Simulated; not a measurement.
**Geometry relaxation, with input and output: EuAgSeF (part 1 of 3)**

EuAgSeF (P1, 16 atoms in the cell), computed with DFT PBE+U, scalar-relativistic, plane waves, PAW, Ueff = 5 eV on Eu f, spin-polarised.

The structure derives from an entry of the Crystallography Open Database. It belongs to a series of runs on one base structure; here: the perfect supercell shaken and relaxed. Figures and captions count atoms from 1; the log counts them from 0 in places.

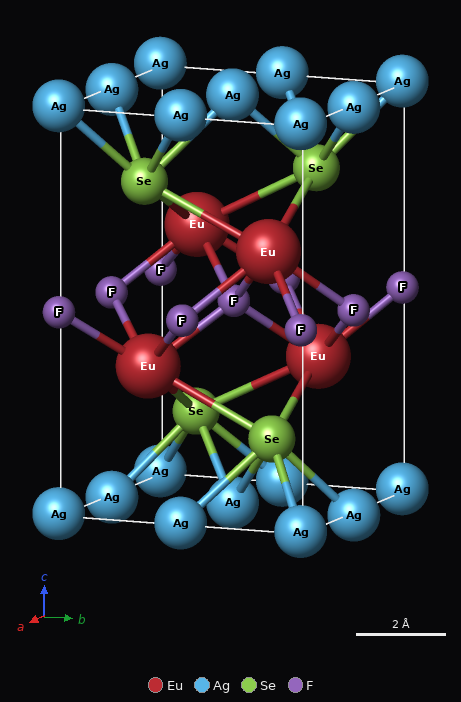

Fig. 1: The starting structure (ball-and-stick view of the cell of the calculation, seen slightly off an axis). An atom can appear more than once, as a periodic image.

The input
```yaml
crystal:
  lattice:
    - [-4.1883606782, -4.1883606782, 0.0]
    - [4.1883606782, -4.1883606782, 0.0]
    - [0.0, 0.0, 9.3499909729]
  atoms:
    - { symbol: Eu, position: [0.7448151387, 0.2546720638, 0.3524493896], spin: 7.44 }
    - { symbol: Eu, position: [0.2509110208, 0.7506885319, 0.3465179284], spin: 7.44 }
    - { symbol: Eu, position: [0.2475296669, 0.2477434329, 0.6476420186], spin: 7.44 }
    - { symbol: Eu, position: [0.7418547086, 0.7505148571, 0.6549135678], spin: 7.44 }
    - { symbol: Ag, position: [0.4957870692, 0.4985971348, 0.0025637366] }
    - { symbol: Ag, position: [0.0021986832, -0.0070781309, 0.006046738] }
    - { symbol: Ag, position: [0.0036931513, 0.4976560147, 0.0052935269] }
    - { symbol: Ag, position: [0.5092282959, 0.0056686693, -0.0046698828] }
    - { symbol: Se, position: [0.2551787499, 0.2471670211, 0.190277831] }
    - { symbol: Se, position: [0.7509579322, 0.7681025718, 0.1971049229] }
    - { symbol: Se, position: [0.7560132597, 0.2439864834, 0.8063856498] }
    - { symbol: Se, position: [0.2474265558, 0.7408030939, 0.8082503568] }
    - { symbol: F, position: [1.0039772044, -0.0053639202, 0.5001585938] }
    - { symbol: F, position: [0.5202017701, 0.5146348018, 0.5004293306] }
    - { symbol: F, position: [-0.007556591, 0.4997466675, 0.5007464087] }
    - { symbol: F, position: [0.4967815614, -0.0006639347, 0.4958625704] }
basis:
  ecutwfc: 420
  xc_grid: 2
kpoints:
  mp_grid: { grid: [3, 3, 2], shift: [0.0, 0.0, 0.0] }
hamiltonian:
  xc: pbe
  hubbard: { sites: [{ species: Eu, l: f, u_eff: 5.0 }] }
scf:
  occupations: { method: gaussian, width: 0.02 }
  lower_state_search: "off"
output:
  forces: true
  stress: false
  eigenvalues: true
  populations: true
  hubbard: { sites: [{ species: Eu, l: f }] }
magnetization:
  spin_polarized: true
relax:
  adjacent_minimum: "off"
  f_tol: 0.03
  max_steps: 25
```

Command:
```bash
dft run input.yaml --threads 8 --pin off --max-ram 14336MiB --backend cpu --events-out ev --progress --plain --runs-dir out
```

The program's output
```
Eu: projections on atomic orbitals take those of the free atom [Kr 4d10] 4f7 5s2 5p6 5d0 6s2, of charge +0.00 (hamiltonian.pseudopotentials.projection_atoms); the dataset's partial waves leave at most 1.0e-3 of an orbital's norm unspanned inside its sphere
Ag: projections on atomic orbitals take those of the free atom [Ar 3d10] 4s2 4p6 4d10 5s1, of charge +0.00 (hamiltonian.pseudopotentials.projection_atoms); the dataset's partial waves leave at most 1.2e-5 of an orbital's norm unspanned inside its sphere
Se: projections on atomic orbitals take those of the free atom [Ar] 3d10 4s2 4p4, of charge +0.00 (hamiltonian.pseudopotentials.projection_atoms); the dataset's partial waves leave at most 2.3e-6 of an orbital's norm unspanned inside its sphere
F: projections on atomic orbitals take those of the free atom [He] 2s2 2p5, of charge +0.00 (hamiltonian.pseudopotentials.projection_atoms); the dataset's partial waves leave at most 1.6e-8 of an orbital's norm unspanned inside its sphere
Engine: dft, aarch64-unknown-linux-gnu
Pseudopotentials: kind: paw
Pseudopotential: Eu, paw, valence charge 17, recommended cutoff 420 eV (normal), Eu.paw
Pseudopotential: Ag, paw, valence charge 19, recommended cutoff 420 eV (normal), Ag.paw
Pseudopotential: Se, paw, valence charge 16, recommended cutoff 420 eV (normal), Se.paw
Pseudopotential: F, paw, valence charge 7, recommended cutoff 420 eV (normal), F.paw
Functional definition: PBE
  parameter kappa = 0.804
  parameter beta = 0.06672455060314922
  exchange = pbe_x(kappa = kappa, mu = beta*pi^2/3)
  correlation = pbe_c(beta = beta)
Crystal: 16 atoms, lattice volume = 328.042 Å³
Basis set: ecut = 420 eV, 6363 PW (Γ), exchange–correlation on 80×80×128 points (8 copies of the dense FFT grid, shifted against one another)
Bands: 160, of which v1, the nominal top of the filled ones, is band 118 counted from 1 (117 counted from 0)
Symmetry: 1 space group operations
Space group: P1 (ITA 1), of the structure as read, at distance tolerance 6.9e-5 Å
Magnetic group: BNS 1.1 (UNI 1), of the structure as read, at distance tolerance 6.9e-5 Å
k-points: 10 of 18 (time reversal used)
Non-local potential: Eu, projectors of the file, l = 0: 3, l = 1: 2, l = 2: 2, l = 3: 3
Non-local potential: Ag, projectors of the file, l = 0: 3, l = 1: 2, l = 2: 2, l = 3: 1
Non-local potential: Se, projectors of the file, l = 0: 2, l = 1: 2, l = 2: 3, l = 3: 1
Non-local potential: F, projectors of the file, l = 0: 2, l = 1: 2, l = 2: 1
PAW form: soft (Blöchl's): semilocal exchange-correlation on the pseudo side does not see the compensation charge
PAW one-centre angular grid: Eu, 590 points (default); XC on 64 Gauss nodes
PAW one-centre angular grid: Ag, 590 points (default); XC on 64 Gauss nodes
PAW one-centre angular grid: Se, 590 points (default); XC on 64 Gauss nodes
PAW one-centre angular grid: F, 110 points (default); XC on 64 Gauss nodes
Initial density: superposition of atomic densities (chi_scale 0.1, normalization cell, long waves kept whole (reshape's long-wave potential 6.19 eV rms))
Starting moments: Σ|m| = 29.76 μB on 4 of 16 sites
Initial wavefunctions: pseudopotential atomic-orbital guess
Functional: x = pbe(κ = 0.804, μ = 0.2195149727645171), c = pbe(β = 0.06672455060314922)
SCF iter   1: F=—  HF=-90814.019381 eV  |F-HF|=—  |Δ(HF+E_count)|=         —  Δρ=3.18e-1 (↑3.18e-1 ↓3.04e-1)  dr2=3.81e3  dr2_m=9.04e1  M=27.556 μB ∫|m|=28.294 μB  β_m=1.00  ethr=3.10e-3  ⟨swp⟩=11.6  Hψ=17398  notcnv=0  defer=47
preconditioner: auto → Resta (q_TF=auto, 2.583 Å⁻¹)  ε∞=3.8  [insulator: Δε(μ)=0.046 eV  Ē_g=15.419 eV  σ=0.020 eV  W_gap=0.89  n_scr=106 (ndim 8)  ℏωp=25.6 eV  f_vac=0.000  D(μ)=3.87/eV (n_scr^D=16)  ε∞_Penn≈3.8]
spin=Collinear: Resta preconditioning applied to the charge; magnetization (m = ρ↑ − ρ↓) channel mixes plain (no charge-response kernel on spin).
SCF iter   2: F=—  HF=-90563.712632 eV  |F-HF|=—  |Δ(HF+E_count)|=    2.50e2  Δρ=1.27e-1 (↑1.27e-1 ↓1.15e-1)  dr2=1.14e2  dr2_m=4.08e0  M=28.003 μB ∫|m|=28.707 μB  β_m=1.00  ethr=3.10e-3  ⟨swp⟩=14.2  Hψ=22330  notcnv=0  defer=631
SCF iter   3: F=—  HF=-90546.971598 eV  |F-HF|=—  |Δ(HF+E_count)|=    1.67e1  Δρ=6.28e-2 (↑6.28e-2 ↓5.77e-2)  dr2=3.58e1  dr2_m=4.30e-1  M=28.000 μB ∫|m|=28.490 μB  β_m=1.00  ethr=3.10e-3  ⟨swp⟩=12.9  Hψ=14276  notcnv=0  defer=558
SCF iter   4: F=—  HF=-90547.133991 eV  |F-HF|=—  |Δ(HF+E_count)|=   1.62e-1  Δρ=1.95e-2 (↑1.95e-2 ↓1.84e-2)  dr2=1.77e0  dr2_m=3.20e-2  M=28.000 μB ∫|m|=28.377 μB  β_m=0.30  ethr=3.10e-3  ⟨swp⟩=9.9  Hψ=12169  notcnv=0  defer=508
Mixer restart at iter 4: flushing history
spin-set hold released at iteration 4 (site moments contracting): the magnetisation degrees of freedom join the quasi-Newton model from the next iteration; the mixer history was flushed
SCF iter   5: F=—  HF=-90552.569977 eV  |F-HF|=—  |Δ(HF+E_count)|=    5.44e0  Δρ=1.10e-2 (↑1.10e-2 ↓1.08e-2)  dr2=7.53e-1  dr2_m=2.97e-2  M=28.000 μB ∫|m|=28.387 μB  β_m=0.62  ethr=7.52e-4  ⟨swp⟩=3.9  Hψ=5910  notcnv=0  defer=501
SCF iter   6: F=—  HF=-90557.503168 eV  |F-HF|=—  |Δ(HF+E_count)|=    4.93e0  Δρ=8.22e-3 (↑8.22e-3 ↓5.91e-3)  dr2=2.33e-1  dr2_m=4.72e-2  M=28.000 μB ∫|m|=28.359 μB  β_m=0.55  ethr=3.19e-4  ⟨swp⟩=6.5  Hψ=6087  notcnv=0  defer=508
SCF iter   7: F=—  HF=-90557.472266 eV  |F-HF|=—  |Δ(HF+E_count)|=   3.09e-2  Δρ=1.90e-3 (↑1.90e-3 ↓1.84e-3)  dr2=2.15e-2  dr2_m=6.17e-3  M=28.000 μB ∫|m|=28.378 μB  β_m=0.74  ethr=9.87e-5  ⟨swp⟩=6.2  Hψ=6256  notcnv=0  defer=492
SCF iter   8: F=—  HF=-90557.493447 eV  |F-HF|=—  |Δ(HF+E_count)|=   2.12e-2  Δρ=1.05e-3 (↑1.05e-3 ↓4.84e-4)  dr2=5.03e-3  dr2_m=8.77e-4  M=28.000 μB ∫|m|=28.379 μB  β_m=0.70  ethr=9.11e-6  ⟨swp⟩=4.8  Hψ=5799  notcnv=0  defer=485
SCF iter   9: F=—  HF=-90557.494389 eV  |F-HF|=—  |Δ(HF+E_count)|=   9.41e-4  Δρ=3.22e-4 (↑3.22e-4 ↓1.98e-4)  dr2=5.99e-4  dr2_m=5.04e-5  M=28.000 μB ∫|m|=28.386 μB  β_m=0.69  ethr=2.13e-6  ⟨swp⟩=4.7  Hψ=5386  notcnv=0  defer=481
SCF iter  10: F=—  HF=-90557.494621 eV  |F-HF|=—  |Δ(HF+E_count)|=   2.32e-4  Δρ=8.60e-5 (↑8.60e-5 ↓6.89e-5)  dr2=7.90e-5  dr2_m=5.00e-6  M=28.000 μB ∫|m|=28.386 μB  β_m=0.85  ethr=2.54e-7  ⟨swp⟩=2.8  Hψ=4816  notcnv=0  defer=479
SCF iter  11: F=—  HF=-90557.494741 eV  |F-HF|=—  |Δ(HF+E_count)|=   1.20e-4  Δρ=3.30e-5 (↑3.30e-5 ↓2.97e-5)  dr2=1.95e-5  dr2_m=1.47e-7  M=28.000 μB ∫|m|=28.387 μB  β_m=0.77  ethr=9.53e-9  ⟨swp⟩=17.5  Hψ=24741  notcnv=0
SCF iter  12: F=-90557.494745 eV  HF=-90557.494745 eV  |F-HF|=3.15e-7  |Δ(HF+E_count)|=   4.07e-6  Δρ=1.34e-5 (↑1.34e-5 ↓1.01e-5)  dr2=1.44e-6  dr2_m=7.34e-8  M=28.000 μB ∫|m|=28.387 μB  ethr=8.25e-9  ⟨swp⟩=4.7  Hψ=12308  notcnv=0
SCF 1 converged in 12 iterations: F = -90557.494745 eV  dr2 = 1.44e-6
  greatest PAW one-centre occupation: 1.000 electrons in one spin orbital (limit 2), on the Ag atom at site 7 (counted from 0), in its partial waves of l = 0
relax step   1: F+E_penalty+E_count = -90557.49474461 eV  Δ(F+E_penalty+E_count) = +0.000e0 eV  max|allowed force component| = 6.584e-1 eV/Å  Δτ_max = 0.0000 Å  (12 SCF iters, dr2 threshold 2.25e-5 eV, accepted)
Initial density: handed on by an earlier stage of this run
Starting moments: Σ|m| = 29.76 μB on 4 of 16 sites; this step starts from the density that it was given
Initial wavefunctions: those handed on with the density
iter 1 solved again at ethr=6.85e-4 eV; its pass at ethr=3.10e-3 eV (dr2=1.62e0 eV) is discarded
SCF iter   1: F=—  HF=-90548.864334 eV  |F-HF|=—  |Δ(HF+E_count)|=         —  Δρ=7.75e-2 (↑7.75e-2 ↓5.82e-2)  dr2=1.61e0  dr2_m=1.36e1  M=28.000 μB ∫|m|=28.386 μB  β_m=0.30  ethr=6.85e-4  ⟨swp⟩=1.1  Hψ=13738  notcnv=0  defer=444
preconditioner: auto → Resta (q_TF=auto, 2.583 Å⁻¹)  ε∞=4.9  [insulator: Δε(μ)=0.746 eV  Ē_g=12.970 eV  σ=0.020 eV  W_gap=1.00  n_scr=106 (ndim 8)  ℏωp=25.6 eV  f_vac=0.023  D(μ)=0.00/eV (n_scr^D=0)  ε∞_Penn≈4.9]
spin=Collinear: Resta preconditioning applied to the charge; magnetization (m = ρ↑ − ρ↓) channel mixes plain (no charge-response kernel on spin).
SCF iter   2: F=—  HF=-90552.922158 eV  |F-HF|=—  |Δ(HF+E_count)|=    4.06e0  Δρ=5.52e-2 (↑5.52e-2 ↓4.28e-2)  dr2=6.03e-1  dr2_m=7.13e0  M=28.000 μB ∫|m|=28.390 μB  β_m=0.65  ethr=6.84e-4  ⟨swp⟩=2.5  Hψ=5500  notcnv=0  defer=444
SCF iter   3: F=—  HF=-90557.540366 eV  |F-HF|=—  |Δ(HF+E_count)|=    4.62e0  Δρ=4.91e-3 (↑4.91e-3 ↓3.00e-3)  dr2=6.93e-2  dr2_m=2.81e-2  M=28.000 μB ∫|m|=28.364 μB  β_m=0.60  ethr=2.56e-4  ⟨swp⟩=3.9  Hψ=7520  notcnv=0  defer=444
SCF iter   4: F=—  HF=-90557.508952 eV  |F-HF|=—  |Δ(HF+E_count)|=   3.14e-2  Δρ=1.34e-3 (↑1.06e-3 ↓1.34e-3)  dr2=6.07e-3  dr2_m=2.51e-3  M=28.000 μB ∫|m|=28.381 μB  β_m=0.61  ethr=2.94e-5  ⟨swp⟩=3.5  Hψ=5912  notcnv=0  defer=497
SCF iter   5: F=—  HF=-90557.508581 eV  |F-HF|=—  |Δ(HF+E_count)|=   3.71e-4  Δρ=3.92e-4 (↑2.61e-4 ↓3.92e-4)  dr2=6.65e-4  dr2_m=1.60e-4  M=28.000 μB ∫|m|=28.379 μB  β_m=0.72  ethr=2.57e-6  ⟨swp⟩=2.2  Hψ=4673  notcnv=0  defer=497
SCF iter   6: F=—  HF=-90557.508648 eV  |F-HF|=—  |Δ(HF+E_count)|=   6.71e-5  Δρ=1.58e-4 (↑1.58e-4 ↓1.34e-4)  dr2=1.76e-4  dr2_m=7.47e-6  M=28.000 μB ∫|m|=28.379 μB  β_m=0.67  ethr=2.82e-7  ⟨swp⟩=2.0  Hψ=4585  notcnv=0  defer=497
SCF iter   7: F=—  HF=-90557.508628 eV  |F-HF|=—  |Δ(HF+E_count)|=   2.01e-5  Δρ=4.17e-5 (↑4.17e-5 ↓3.54e-5)  dr2=2.72e-5  dr2_m=8.51e-7  M=28.000 μB ∫|m|=28.379 μB  β_m=0.80  ethr=7.47e-8  ⟨swp⟩=2.0  Hψ=4453  notcnv=0  defer=497
SCF iter   8: F=-90557.508631 eV  HF=-90557.508633 eV  |F-HF|=2.65e-6  |Δ(HF+E_count)|=   5.11e-6  Δρ=2.25e-5 (↑2.25e-5 ↓1.49e-5)  dr2=4.75e-6  dr2_m=2.24e-7  M=28.000 μB ∫|m|=28.379 μB  ethr=1.15e-8  ⟨swp⟩=12.2  Hψ=15443  notcnv=0
SCF 2 converged in 8 iterations: F = -90557.508631 eV  dr2 = 4.75e-6
  greatest PAW one-centre occupation: 1.000 electrons in one spin orbital (limit 2), on the Ag atom at site 6 (counted from 0), in its partial waves of l = 0
relax step   2: F+E_penalty+E_count = -90557.50863058 eV  Δ(F+E_penalty+E_count) = -1.389e-2 eV  max|allowed force component| = 5.252e-1 eV/Å  Δτ_max = 0.1934 Å  (8 SCF iters, dr2 threshold 2.71e-5 eV, accepted)
SCF iter   1: F=—  HF=-90553.358171 eV  |F-HF|=—  |Δ(HF+E_count)|=         —  Δρ=5.54e-2 (↑5.54e-2 ↓4.17e-2)  dr2=6.14e-1  dr2_m=7.02e0  M=28.000 μB ∫|m|=28.378 μB  β_m=0.30  ethr=2.17e-3  ⟨swp⟩=4.9  Hψ=8674  notcnv=0  defer=346
preconditioner: auto → Resta (q_TF=auto, 2.583 Å⁻¹)  ε∞=4.8  [insulator: Δε(μ)=0.713 eV  Ē_g=13.062 eV  σ=0.020 eV  W_gap=1.00  n_scr=106 (ndim 8)  ℏωp=25.6 eV  f_vac=0.022  D(μ)=0.00/eV (n_scr^D=0)  ε∞_Penn≈4.8]
spin=Collinear: Resta preconditioning applied to the charge; magnetization (m = ρ↑ − ρ↓) channel mixes plain (no charge-response kernel on spin).
SCF iter   2: F=—  HF=-90555.398899 eV  |F-HF|=—  |Δ(HF+E_count)|=    2.04e0  Δρ=3.93e-2 (↑3.93e-2 ↓3.06e-2)  dr2=2.30e-1  dr2_m=3.65e0  M=28.000 μB ∫|m|=28.378 μB  β_m=0.65  ethr=2.60e-4  ⟨swp⟩=2.4  Hψ=5697  notcnv=0  defer=487
SCF iter   3: F=—  HF=-90557.666614 eV  |F-HF|=—  |Δ(HF+E_count)|=    2.27e0  Δρ=1.69e-3 (↑1.42e-3 ↓1.69e-3)  dr2=8.21e-3  dr2_m=4.84e-3  M=28.000 μB ∫|m|=28.376 μB  β_m=0.71  ethr=9.74e-5  ⟨swp⟩=3.6  Hψ=7359  notcnv=0  defer=487
SCF iter   4: F=—  HF=-90557.668356 eV  |F-HF|=—  |Δ(HF+E_count)|=   1.74e-3  Δρ=8.35e-4 (↑8.35e-4 ↓5.23e-4)  dr2=2.91e-3  dr2_m=4.69e-4  M=28.000 μB ∫|m|=28.382 μB  β_m=0.61  ethr=3.48e-6  ⟨swp⟩=2.5  Hψ=5609  notcnv=0  defer=487
SCF iter   5: F=—  HF=-90557.667031 eV  |F-HF|=—  |Δ(HF+E_count)|=   1.33e-3  Δρ=1.60e-4 (↑1.60e-4 ↓1.33e-4)  dr2=1.20e-4  dr2_m=3.37e-5  M=28.000 μB ∫|m|=28.380 μB  β_m=0.71  ethr=1.23e-6  ⟨swp⟩=2.2  Hψ=4931  notcnv=0  defer=487
SCF iter   6: F=—  HF=-90557.667064 eV  |F-HF|=—  |Δ(HF+E_count)|=   3.34e-5  Δρ=5.57e-5 (↑5.57e-5 ↓5.02e-5)  dr2=3.41e-5  dr2_m=1.43e-6  M=28.000 μB ∫|m|=28.380 μB  β_m=0.73  ethr=5.10e-8  ⟨swp⟩=2.0  Hψ=4674  notcnv=0  defer=487
SCF iter   7: F=-90557.667063 eV  HF=-90557.667066 eV  |F-HF|=3.04e-6  |Δ(HF+E_count)|=   1.93e-6  Δρ=3.09e-5 (↑3.09e-5 ↓2.56e-5)  dr2=8.74e-6  dr2_m=2.43e-7  M=28.000 μB ∫|m|=28.380 μB  ethr=7.31e-9  ⟨swp⟩=12.0  Hψ=15674  notcnv=0
SCF 3 converged in 7 iterations: F = -90557.667063 eV  dr2 = 8.74e-6
  greatest PAW one-centre occupation: 1.000 electrons in one spin orbital (limit 2), on the Ag atom at site 5 (counted from 0), in its partial waves of l = 0
relax step   3: F+E_penalty+E_count = -90557.66706279 eV  Δ(F+E_penalty+E_count) = -1.584e-1 eV  max|allowed force component| = 1.673e-2 eV/Å  Δτ_max = 0.1344 Å  (7 SCF iters, dr2 threshold 1.72e-5 eV, accepted)
iter 1 solved again at ethr=3.70e-9 eV; its pass at ethr=3.10e-3 eV (dr2=8.74e-6 eV) is discarded
SCF iter   1: F=—  HF=-90557.667066 eV  |F-HF|=—  |Δ(HF+E_count)|=         —  Δρ=3.08e-5 (↑3.08e-5 ↓2.56e-5)  dr2=8.73e-6  dr2_m=2.43e-7  M=28.000 μB ∫|m|=28.380 μB  β_m=0.30  ethr=3.70e-9  ⟨swp⟩=1.0  Hψ=7520  notcnv=0
preconditioner: auto → Resta (q_TF=auto, 2.583 Å⁻¹)  ε∞=4.8  [insulator: Δε(μ)=0.688 eV  Ē_g=13.069 eV  σ=0.020 eV  W_gap=1.00  n_scr=106 (ndim 8)  ℏωp=25.6 eV  f_vac=0.022  D(μ)=0.00/eV (n_scr^D=0)  ε∞_Penn≈4.8]
spin=Collinear: Resta preconditioning applied to the charge; magnetization (m = ρ↑ − ρ↓) channel mixes plain (no charge-response kernel on spin).
SCF iter   2: F=—  HF=-90557.667065 eV  |F-HF|=—  |Δ(HF+E_count)|=   6.25e-7  Δρ=1.59e-5 (↑1.59e-5 ↓1.47e-5)  dr2=3.99e-6  dr2_m=6.73e-8  M=28.000 μB ∫|m|=28.380 μB  β_m=0.45  ethr=3.70e-9  ⟨swp⟩=2.0  Hψ=3601  notcnv=0
SCF iter   3: F=—  HF=-90557.667066 eV  |F-HF|=—  |Δ(HF+E_count)|=   5.31e-7  Δρ=7.92e-6 (↑7.92e-6 ↓7.72e-6)  dr2=1.41e-6  dr2_m=1.27e-8  M=28.000 μB ∫|m|=28.380 μB  β_m=0.71  ethr=1.69e-9  ⟨swp⟩=2.0  Hψ=3005  notcnv=0
SCF iter   4: F=-90557.667066 eV  HF=-90557.667066 eV  |F-HF|=3.90e-8  |Δ(HF+E_count)|=   4.10e-7  Δρ=2.89e-6 (↑2.89e-6 ↓2.02e-6)  dr2=5.05e-8  dr2_m=3.90e-9  M=28.000 μB ∫|m|=28.380 μB  ethr=4.24e-11  ⟨swp⟩=5.8  Hψ=13930  notcnv=0
SCF 4 converged in 4 iterations: F = -90557.667066 eV  dr2 = 5.05e-8
relax step   4: F+E_penalty+E_count = -90557.66706611 eV  Δ(F+E_penalty+E_count) = -3.318e-6 eV  max|allowed force component| = 1.647e-2 eV/Å  Δτ_max = 0.0000 Å  (4 SCF iters, accepted)
```

Timing: the PBE+U relaxation behind this (16 atoms in its input) took 2 min on 8 threads of Arm Neoverse V1, with a peak memory of 2.6 GiB. The host was shared, and the program was a development build.
